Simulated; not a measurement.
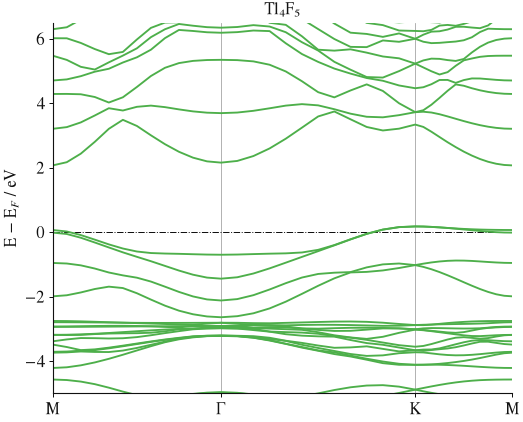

Band structure of a (101) slab cut from TlF (I4/mmm), of composition Tl4F5 (not the bulk's), ended by F planes, 9 atoms in the cell. Method: DFT PBEsol, scalar-relativistic, plane waves, PAW, no spin polarisation, 9×9×1 k mesh, 420 eV cutoff, Gaussian smearing of 0.05 eV. Energies are counted from the Fermi level.

A metal: 2 bands cross the Fermi level along this path. At K the nearest levels lie 1.02 eV below and 0.17 eV above the Fermi level.

The electron count is odd and the run has no spin polarisation, so a magnetic state may lie lower. Spin-orbit coupling is left out, which matters for Tl.

The PBEsol single point behind this (9 atoms in its input) took 1.9 min (wall time) on 2 threads of Arm Neoverse V1, with a peak memory of 1 GiB. The host was shared, and the program was a development build.
